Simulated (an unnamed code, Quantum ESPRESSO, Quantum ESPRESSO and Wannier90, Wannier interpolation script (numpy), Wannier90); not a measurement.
# TiNb: intrinsic spin Hall effect

Wanted: a Wannier model of TiNb with spin–orbit coupling and its spin Hall conductivity.

Calculated with Quantum ESPRESSO and Wannier90; PBE, plane waves, spinors with spin–orbit coupling; Wannier interpolation.

## Step 1: Starting point

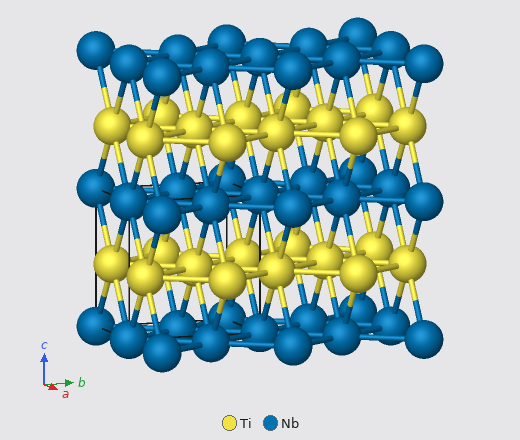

The starting structure, seen slightly off an axis (titanium yellow, niobium blue). 2×2×2 cells are drawn. This picture shows the conventional cell, with its axes. Some periodic images of atoms are drawn too.

As a file:

```cif
data_structure
_symmetry_space_group_name_H-M 'Cmmm'
_symmetry_Int_Tables_number 65
_cell_length_a 3.2820
_cell_length_b 4.6361
_cell_length_c 4.6459
_cell_angle_alpha 90.000
_cell_angle_beta 90.000
_cell_angle_gamma 90.000
_cell_volume 70.69
loop_
_atom_site_label
_atom_site_type_symbol
_atom_site_symmetry_multiplicity
_atom_site_Wyckoff_symbol
_atom_site_fract_x
_atom_site_fract_y
_atom_site_fract_z
_atom_site_occupancy
Ti1 Ti 2 c 0.50000 0.00000 0.50000 1
Nb1 Nb 2 a 0.00000 0.00000 0.00000 1
```

The cell is taken from the Materials Project. The cell comes from a database of computed structures and need not be a phase that has been made.

## Step 2: Self-consistent run

A spin Hall current needs spin–orbit coupling here, so the states are spinors from the start. The run fixes the density and the energy scale for the windows of the Wannier step.

File scf.in:

```
&control
  calculation = 'scf', prefix = 'w', outdir = './tmp', pseudo_dir = './pseudo'
/
&system
  ibrav = 0, nat = 2, ntyp = 2
  ecutwfc = 57
  occupations = 'smearing', smearing = 'mv', degauss = 0.009996
  nbnd = 55
  noncolin = .true., lspinorb = .true.
/
&electrons
  conv_thr = 1e-09, mixing_beta = 0.4, mixing_mode = 'plain', electron_maxstep = 100
/
CELL_PARAMETERS angstrom
 1.64100443 -2.31804545 0.00000000
 1.64100443 2.31804545 0.00000000
 0.00000000 0.00000000 4.64594597
ATOMIC_SPECIES
 Ti 1.0 Ti.upf
 Nb 1.0 Nb.upf
ATOMIC_POSITIONS crystal
 Ti 0.50000000 0.50000000 0.50000000
 Nb 0.00000000 0.00000000 0.00000000
K_POINTS automatic
 8 8 5 0 0 0
```

The run is started by

```console
OMP_NUM_THREADS=1 mpirun -n 4 pw.x -nk 4 -in scf.in > scf.out
```

The program printed:

```text
[excerpt: banner, timings and solver notes left out]
Program PWSCF v.7.5 starts
     bravais-lattice index     =            0
     lattice parameter (alat)  =       5.3670  a.u.
     unit-cell volume          =     238.5242 (a.u.)^3
     number of atoms/cell      =            2
     number of atomic types    =            2
     number of electrons       =        25.00
     number of Kohn-Sham states=           55
     kinetic-energy cutoff     =      57.0000  Ry
     charge density cutoff     =     228.0000  Ry
     scf convergence threshold =      1.0E-09
     mixing beta               =       0.4000
     number of iterations used =            8  plain     mixing
     Exchange-correlation= PBE
                           (   1   4   3   4   0   0   0)
     Non magnetic calculation with spin-orbit
     celldm(1)=   5.367032  celldm(2)=   0.000000  celldm(3)=   0.000000
     celldm(4)=   0.000000  celldm(5)=   0.000000  celldm(6)=   0.000000
     crystal axes: (cart. coord. in units of alat)
               a(1) = (   0.577796  -0.816181   0.000000 )
               a(2) = (   0.577796   0.816181   0.000000 )
               a(3) = (   0.000000   0.000000   1.635833 )
     reciprocal axes: (cart. coord. in units 2 pi/alat)
               b(1) = (  0.865357 -0.612609  0.000000 )
               b(2) = (  0.865357  0.612609 -0.000000 )
               b(3) = ( -0.000000  0.000000  0.611310 )
     PseudoPot. # 1 for Ti read from file:
     ./pseudo/Ti.upf
     Pseudo is Norm-conserving + core correction, Zval = 12.0
     Generated using ONCVPSP code by D. R. Hamann
     PseudoPot. # 2 for Nb read from file:
     ./pseudo/Nb.upf
     Pseudo is Norm-conserving + core correction, Zval = 13.0
     Generated using ONCVPSP code by D. R. Hamann
     atomic species   valence    mass     pseudopotential
     Ti               12.00     1.00000     Ti( 1.00)
     Nb               13.00     1.00000     Nb( 1.00)
      8 Sym. Ops., with inversion, found
   Cartesian axes
     site n.     atom                  positions (alat units)
         1        Ti     tau(   1) = (   0.5777959   0.0000000   0.8179163  )
         2        Nb     tau(   2) = (   0.0000000   0.0000000   0.0000000  )
     number of k points=    63  Marzari-Vanderbilt smearing, width (Ry)=  0.0100
                       cart. coord. in units 2pi/alat
        k(    1) = (   0.0000000   0.0000000   0.0000000), wk =   0.0031250
        k(    2) = (   0.0000000   0.0000000   0.1222619), wk =   0.0062500
[... cut ...]
   -16.9505 -16.9505 -16.1234 -16.1234 -14.2333 -14.2333 -13.8200 -13.8200
    12.1615  12.1615  12.6956  12.6956  13.0692  13.0692  14.6546  14.6546
    17.2774  17.2774  18.5645  18.5645  19.0711  19.0711  19.6667  19.6667
    20.2244  20.2244  20.2964  20.2964  21.8770  21.8770  24.0369  24.0369
    24.3479  24.3479  24.6221  24.6221  26.2637  26.2637  28.3844  28.3844
    32.2293  32.2293  32.6818  32.6818  33.2228  33.2228  33.9347
          k =-0.8654 0.0000 0.1223 (  1716 PWs)   bands (ev):
   -40.8145 -40.8145 -38.3010 -38.3010 -17.7229 -17.7229 -17.1331 -17.1331
   -16.9412 -16.9412 -16.1382 -16.1382 -14.2378 -14.2378 -13.8308 -13.8308
    12.3592  12.3592  12.9077  12.9077  13.3622  13.3622  14.9927  14.9927
    16.2931  16.2931  18.0793  18.0793  19.1889  19.1889  19.4401  19.4401
    19.6812  19.6812  20.2199  20.2199  21.8638  21.8638  24.1118  24.1118
    24.3439  24.3439  25.4780  25.4780  26.5520  26.5520  28.7687  28.7687
    31.4576  31.4576  32.8609  32.8609  32.9243  32.9243  35.1512
          k =-0.8654 0.0000 0.2445 (  1726 PWs)   bands (ev):
   -40.8141 -40.8141 -38.3020 -38.3020 -17.7177 -17.7177 -17.1163 -17.1163
   -16.9246 -16.9246 -16.1644 -16.1644 -14.2462 -14.2462 -13.8506 -13.8506
    12.7303  12.7303  13.4405  13.4405  13.9945  13.9945  15.1041  15.1041
    15.9506  15.9506  17.3969  17.3969  17.4726  17.4726  17.9702  17.9702
    19.6936  19.6936  21.8336  21.8336  21.9331  21.9331  23.3998  23.3998
    24.1955  24.1955  26.9002  26.9002  27.5646  27.5646  29.3438  29.3438
    29.6877  29.6877  32.4931  32.4931  33.1826  33.1826  36.7210
     the Fermi energy is    15.6497 ev
!    total energy              =    -243.23975001 Ry
     estimated scf accuracy    <          2.7E-11 Ry
     smearing contrib. (-TS)   =       0.00000806 Ry
     internal energy E=F+TS    =    -243.23975807 Ry
     The total energy is F=E-TS. E is the sum of the following terms:
     one-electron contribution =     -55.18929840 Ry
     hartree contribution      =      39.03630359 Ry
     xc contribution           =     -43.58901852 Ry
     ewald contribution        =    -183.49774474 Ry
     convergence has been achieved in  12 iterations
     XML data file, charge density, pseudopotentials, collected wavefunctions
     Called by init_run:
     Called by electrons:
     Called by c_bands:
     Called by *egterg:
     Called by h_psi:
                                        0.00s GPU  (     651 calls)
     General routines
     Parallel routines
=------------------------------------------------------------------------------=
   JOB DONE.
=------------------------------------------------------------------------------=
=------------------------------------------------------------------------------=
   JOB DONE.
=------------------------------------------------------------------------------=
```

Elapsed: 40 s, on 4 MPI ranks of Arm Neoverse V2, shared host.

This step gave:

```yaml
fermi_energy: 15.65 eV
```

The run, held to time reversal, converged; its Fermi energy lies at 15.65 eV on this program's zero.

## Step 3: States along a path

A path that lies mostly off the mesh serves as the test of the interpolation.

File bands.in:

```
&control
  calculation = 'bands', prefix = 'w', outdir = './tmp', pseudo_dir = './pseudo', verbosity = 'low'
/
&system
  ibrav = 0, nat = 2, ntyp = 2
  ecutwfc = 57
  occupations = 'smearing', smearing = 'mv', degauss = 0.009996
  nbnd = 55
  noncolin = .true., lspinorb = .true.
/
&electrons
  conv_thr = 1e-09, mixing_beta = 0.4, mixing_mode = 'plain', electron_maxstep = 100, diago_full_acc = .true.
/
CELL_PARAMETERS angstrom
 1.64100443 -2.31804545 0.00000000
 1.64100443 2.31804545 0.00000000
 0.00000000 0.00000000 4.64594597
ATOMIC_SPECIES
 Ti 1.0 Ti.upf
 Nb 1.0 Nb.upf
ATOMIC_POSITIONS crystal
 Ti 0.50000000 0.50000000 0.50000000
 Nb 0.00000000 0.00000000 0.00000000
K_POINTS crystal_b
6
 0.00000000 0.00000000 0.00000000 10
 -0.50000000 0.50000000 0.00000000 10
 -0.37528977 0.62471023 0.00000000 10
 0.37528977 0.37528977 0.00000000 10
 0.00000000 0.00000000 0.00000000 10
 0.00000000 0.00000000 0.50000000 10
```

The run is started by

```console
OMP_NUM_THREADS=1 mpirun -n 4 pw.x -nk 4 -in bands.in > bands.out
```

The program printed:

```text
[excerpt: banner, timings and solver notes left out]
[banner, memory and clock lines left out]
     bravais-lattice index     =            0
     lattice parameter (alat)  =       5.3670  a.u.
     unit-cell volume          =     238.5242 (a.u.)^3
     number of atoms/cell      =            2
     number of atomic types    =            2
     number of electrons       =        25.00
     number of Kohn-Sham states=           55
     kinetic-energy cutoff     =      57.0000  Ry
     charge density cutoff     =     228.0000  Ry
     Exchange-correlation= PBE
[...]
-40.9216 -40.9216 -38.5294 -38.5294 -17.4934 -17.4934 -16.8787 -16.8787
   -16.7183 -16.7183 -15.7426 -15.7426 -13.7590 -13.7590 -13.3046 -13.3046
    11.4846  11.4846  11.7983  11.7983  14.9287  14.9287  15.4099  15.4099
    15.8097  15.8097  16.1358  16.1358  17.9583  17.9583  18.0294  18.0294
    18.4116  18.4116  18.4678  18.4678  18.5756  18.5756  19.2826  19.2826
    28.9865  28.9865  29.6304  29.6304  31.8231  31.8231  32.2618  32.2618
    32.7800  32.7800  36.1745  36.1745  36.8783  36.8783  37.2051
     XML data file, pseudopotentials, collected wavefunctions
                                        0.00s GPU  (     565 calls)
                                        0.00s GPU  (     565 calls)
```

Elapsed: 22 s, on 4 MPI ranks.

## Step 4: Non-self-consistent run

This interface needs every point of a uniform mesh, without symmetry, and many empty states for the outer window.

File nscf.in:

```
&control
  calculation = 'nscf', prefix = 'w', outdir = './tmp', pseudo_dir = './pseudo', verbosity = 'low'
/
&system
  ibrav = 0, nat = 2, ntyp = 2
  ecutwfc = 57
  occupations = 'smearing', smearing = 'mv', degauss = 0.009996
  nbnd = 90
  noncolin = .true., lspinorb = .true.
  nosym = .true., noinv = .true.
/
&electrons
  conv_thr = 1e-09, mixing_beta = 0.4, mixing_mode = 'plain', electron_maxstep = 100, diago_full_acc = .true.
/
CELL_PARAMETERS angstrom
 1.64100443 -2.31804545 0.00000000
 1.64100443 2.31804545 0.00000000
 0.00000000 0.00000000 4.64594597
ATOMIC_SPECIES
 Ti 1.0 Ti.upf
 Nb 1.0 Nb.upf
ATOMIC_POSITIONS crystal
 Ti 0.50000000 0.50000000 0.50000000
 Nb 0.00000000 0.00000000 0.00000000
K_POINTS crystal
75
 0.0000000000 0.0000000000 0.0000000000 0.01333333
 0.0000000000 0.0000000000 0.3333333333 0.01333333
 0.0000000000 0.0000000000 0.6666666667 0.01333333
 ... (the rest of the uniform mesh)
```

The run is started by

```console
OMP_NUM_THREADS=1 mpirun -n 4 pw.x -nk 4 -in nscf.in > nscf.out
```

The program printed:

```text
[excerpt: banner, timings and solver notes left out]
[banner, memory and clock lines left out]
     bravais-lattice index     =            0
     lattice parameter (alat)  =       5.3670  a.u.
     unit-cell volume          =     238.5242 (a.u.)^3
     number of atoms/cell      =            2
     number of atomic types    =            2
     number of electrons       =        25.00
     number of Kohn-Sham states=           90
     kinetic-energy cutoff     =      57.0000  Ry
     charge density cutoff     =     228.0000  Ry
[...]
38.1465  38.1465  41.0314  41.0314  41.6331  41.6331  41.6696  41.6696
    42.3622  42.3622  44.7721  44.7721  44.9403  44.9403  45.2263  45.2263
    48.1290  48.1290  48.3004  48.3004  49.5201  49.5201  50.1951  50.1951
    52.2065  52.2065  52.3450  52.3450  52.4966  52.4966  54.8737  54.8737
    57.0984  57.0984
     the Fermi energy is    15.6881 ev
     (compare with:    15.6497 eV, computed in scf)
     XML data file, pseudopotentials, collected wavefunctions
                                        0.00s GPU  (     708 calls)
                                        0.00s GPU  (     708 calls)
```

Run time: 63 s. Hardware: 4 MPI ranks.

## Step 5: Overlaps, projections and spin matrices

Overlaps between neighbouring points give spreads and the position operator; the spin matrices serve the spin current.

File pw2wan.in:

```
&inputpp
  outdir = './tmp', prefix = 'w', seedname = 'w'
  write_mmn = .true., write_amn = .true., write_spn = .true., spn_formatted = .true.
/
```

The run is started by

```console
OMP_NUM_THREADS=1 mpirun -n 4 pw2wannier90.x -in pw2wan.in > pw2wannier90.out
```

The program printed:

```text
[excerpt: banner, timings and solver notes left out]
[banner, memory and clock lines left out]
     Reading nscf_save data
     ./tmp/w.save/
     IMPORTANT: XC functional enforced from input :
     Exchange-correlation= PBE
                           (   1   4   3   4   0   0   0)
     Any further DFT definition will be discarded
     Please, verify this is what you really want
     Reading collected, re-writing distributed wavefunctions
      Spin CASE ( non-collinear )
  Wannier mode is: standalone
  -----------------
  *** Reading nnkp
  -----------------
[...]
0.577796    0.000000    0.817916  1  1  1    1.000000
[... cut ...]
  *** Compute  A projections
  Number of local k points =       75
  AMN calculated
  ---------------
  *** Compute  M
  ---------------
  Number of local k points =       75
  MMN calculated
  ------------------
  *** Compute  Spin
  ------------------
  Number of local k points =       75
  SPIN calculated
  *** Orbital terms are not computed
  *** SHC terms are not computed
  ----------------
  *** Write bands
  ----------------
  *** Plot info is not printed
  *** Parity info is not printed
  ------------
  *** Stop pp
  ------------
     Internal routines:
     Internal routines:
```

Run time: 19 s. Hardware: 4 MPI ranks; 74 s of CPU time.

## Step 6: Wannier90

The subspace is chosen for smoothness across the zone with the frozen states kept; with no localisation steps the functions are the projections of the trial orbitals on that subspace.

File w.win:

```
num_wann = 36
num_bands = 74
exclude_bands = 1-16
dis_win_max = 55.51
dis_froz_max = 18.65
dis_num_iter = 100
dis_conv_tol = 1e-7
dis_mix_ratio = 0.8
num_iter = 0
conv_tol = 1e-6
conv_window = 4
num_print_cycles = 50
guiding_centres = true
spinors = true
spn_formatted = true
write_u_matrices = true
begin projections
f=0.500000,0.500000,0.500000:s;p;d
f=0.000000,0.000000,0.000000:s;p;d
end projections
begin unit_cell_cart
ang
 1.64100443 -2.31804545 0.00000000
 1.64100443 2.31804545 0.00000000
 0.00000000 0.00000000 4.64594597
end unit_cell_cart
begin atoms_frac
Ti 0.50000000 0.50000000 0.50000000
Nb 0.00000000 0.00000000 0.00000000
end atoms_frac
mp_grid = 5 5 3
begin kpoints
 0.0000000000 0.0000000000 0.0000000000
 0.0000000000 0.0000000000 0.3333333333
 0.0000000000 0.0000000000 0.6666666667
 ... (the rest of the uniform mesh)
end kpoints
```

The run is started by

```console
OMP_NUM_THREADS=1 mpirun -n 4 wannier90.x w > wannier90.out
```

The program printed:

```text
[excerpt: banners, tables of k-points and intermediate centres left out]
                                    SYSTEM
                                    ------
                              Lattice Vectors (Ang)
                    a_1     1.641004  -2.318045   0.000000
                    a_2     1.641004   2.318045   0.000000
                    a_3     0.000000   0.000000   4.645946
                   Unit Cell Volume:      35.34564  (Ang^3)
                        Reciprocal-Space Vectors (Ang^-1)
                    b_1     1.914433  -1.355277   0.000000
                    b_2     1.914433   1.355277  -0.000000
                    b_3    -0.000000   0.000000   1.352402
 *----------------------------------------------------------------------------*
 |   Site       Fractional Coordinate          Cartesian Coordinate (Ang)     |
 +----------------------------------------------------------------------------+
 | ti   1   0.50000   0.50000   0.50000   |    1.64100   0.00000   2.32297    |
 | nb   1   0.00000   0.00000   0.00000   |    0.00000   0.00000   0.00000    |
 *----------------------------------------------------------------------------*
                                ------------
                                K-POINT GRID
[... cut ...]
  WF centre and spread   18  (  1.641004,  0.000000,  2.322973 )     0.77298210
  WF centre and spread   19  (  0.000000,  0.000000,  0.000000 )     2.29841034
  WF centre and spread   20  (  0.000000,  0.000000,  0.000000 )     2.29841034
  WF centre and spread   21  (  0.000000,  0.000000,  0.000000 )     2.35986094
  WF centre and spread   22  (  0.000000, -0.000000, -0.000000 )     2.35986094
  WF centre and spread   23  ( -0.000000, -0.000000,  0.000000 )     2.34637587
  WF centre and spread   24  (  0.000000,  0.000000,  0.000000 )     2.34637587
  WF centre and spread   25  (  0.000000,  0.000000, -0.000000 )     2.35231459
  WF centre and spread   26  ( -0.000000, -0.000000, -0.000000 )     2.35231459
  WF centre and spread   27  (  0.000000, -0.000000,  0.000000 )     1.06368707
  WF centre and spread   28  (  0.000000, -0.000000,  0.000000 )     1.06368707
  WF centre and spread   29  (  0.000000, -0.000000,  0.000000 )     1.00971264
  WF centre and spread   30  (  0.000000,  0.000000, -0.000000 )     1.00971264
  WF centre and spread   31  (  0.000000, -0.000000,  0.000000 )     1.39346135
  WF centre and spread   32  ( -0.000000,  0.000000,  0.000000 )     1.39346134
  WF centre and spread   33  (  0.000000, -0.000000, -0.000000 )     1.19708434
  WF centre and spread   34  ( -0.000000,  0.000000,  0.000000 )     1.19708434
  WF centre and spread   35  (  0.000000, -0.000000,  0.000000 )     1.01279241
  WF centre and spread   36  ( -0.000000,  0.000000,  0.000000 )     1.01279241
  Sum of centres and spreads ( 29.538080,  0.000000, 41.813514 )    54.32725272
         Spreads (Ang^2)       Omega I      =    31.558218388
        ================       Omega D      =     0.000313298
                               Omega OD     =    22.768721053
    Final Spread (Ang^2)       Omega Total  =    54.327252740
 Writing checkpoint file w.chk... done
 *---------------------------------------------------------------------------*
 |                               PLOTTING                                    |
 *---------------------------------------------------------------------------*
 *===========================================================================*
 *===========================================================================*
 All done: wannier90 exiting
```

Wannier90's subspace iteration was stopped at its cap, which is common practice; the check of the interpolation is the first test of the model.

Numbers from this step:

```
gauge-invariant spread : 31.56 Å²
diagonal spread        : 3.13e-4 Å²
off-diagonal spread    : 22.77 Å²
total spread           : 54.33 Å²
```

(Continued in part 2 of 2.)

[Logs and program files are shortened in this print: banners, set-up blocks, solver, clock and traceback lines can be left out without a mark of their own.]

[Logs are printed without paths, hosts, clocks, repeated set-up lines and the standing remarks that a program may print on its own settings, such as how far it seeks lower states.]

[Hosts, paths, dates, database ids (printed as entryN), source tags and the programs' standing remarks are cut or masked in the printed files.]

[Where a cell is said to come from a database of computed structures, the database is the Materials Project.]

[Lattice constants of own cells that a recipe calls measured were typed without a cited source.]
